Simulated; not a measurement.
# Bands of WS₂ along high-symmetry lines

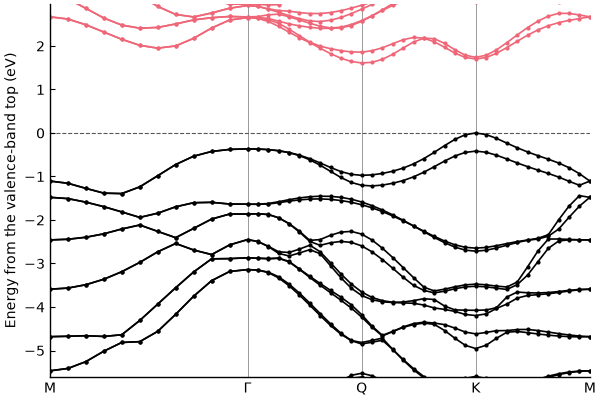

A single layer of WS₂ with a hexagonal cell, 3.2 Å from its lowest to its highest nuclei, with a = 3.153 Å in the plane. The plot shows bands taken from a PBE calculation with spin–orbit coupling by the program (a plane-wave cutoff of 650 eV and 12 × 12 × 1 k-points). Dots are the computed points. Zero is the top of the valence band.

On the lines shown, the highest filled state is at K, the lowest empty one at Q. That makes an indirect gap of 1.61 eV. Vertical transitions start at 1.70 eV, at K. Gaps from PBE tend to fall short of measured ones, often by a third or more.

| point | highest filled (eV) | lowest empty (eV) | difference (eV) |
| --- | --- | --- | --- |
| M | −1.10 | 2.67 | 3.77 |
| Γ | −0.36 | 2.65 | 3.02 |
| Q | −0.97 | 1.61 | 2.58 |
| K | 0.00 | 1.70 | 1.70 |

Measured cost: 80 s on 4 threads of Intel Xeon at 2.50GHz (Skylake/Cascade Lake), shared host (SCF and bands, PBE, spin-orbit, WS2, 3 atoms, k-mesh 12×12×1, cutoff 650 eV).
